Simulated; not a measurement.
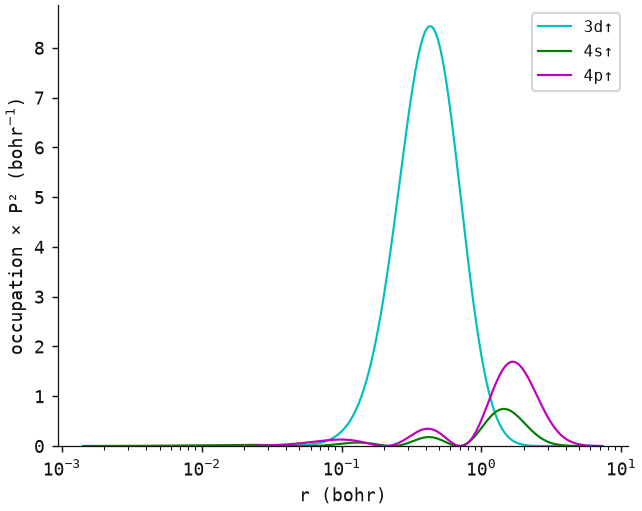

The neutral bromine atom in the configuration [Ar] 3d10 4s2 4p5 (high spin). Level of theory: non-relativistic Kohn-Sham, PBEsol, spin-polarised, spherical densities, point nucleus. Computed with the in-house radial solver.

```
Z 35
configuration [Ar] 3d10 4s2 4p5 5s0 4d0 5p0 4f0
relativity non-relativistic
functional pbe_sol,pbe_sol
spin polarised
nucleus point
```

Launched within a batch that task.json describes:
```bash
python run_ks.py task.json out
```

The plot shows the radial probability densities P² of 4s up, 3d up and 4p up, each times its occupation.

Q: Read the plot.

Answer: 3d up: outer maximum at 0.430 bohr, ⟨r⟩ = 0.589 bohr, 0 nodes, eigenvalue −68.4 eV; 4s up: outer maximum at 1.45 bohr, ⟨r⟩ = 1.70 bohr, 3 nodes, eigenvalue −19.8 eV; 4p up: outer maximum at 1.67 bohr, ⟨r⟩ = 2.10 bohr, 2 nodes, eigenvalue −8.22 eV.

Time and hardware: the run behind this needed 0.2 s of wall time on one thread (processor not recorded).
